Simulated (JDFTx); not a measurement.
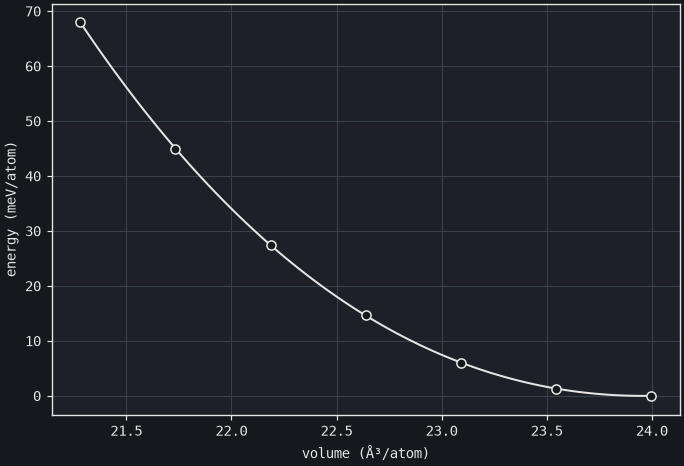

The figure shows the energy against volume for Ge, space group Fd-3m (No. 227).

Cell as given: a = 4.001 Å, b = 4.001 Å, c = 4.001 Å, α = 60.00°, β = 60.00°, γ = 60.00°; 2 atoms.

Computed with JDFTx 1.7.0 (patched build): plane-wave DFT, no spin polarisation; energies at scaled volumes of the given cell, shape and fractions fixed, counted from the fit's minimum, third-order Birch-Murnaghan fit. Level: PBE.

k mesh 8×8×8; occupations Fermi–Dirac; smearing width 0.05 eV; potentials PseudoDojo SR PBE 0.5 standard; wave cutoff 1061 eV; density cutoff 4245 eV.

### How stiff is the solid, and where is its volume at rest?

A third-order Birch–Murnaghan fit gives V0 = 23.96 Å³/atom, B0 = 57.6 GPa and B′ = 4.9.

Keep in mind: empty levels loose; the fit and the printed pressures don't fully agree, or the minimum lies near the end of the range; forces may be off by hundredths of eV/Å.
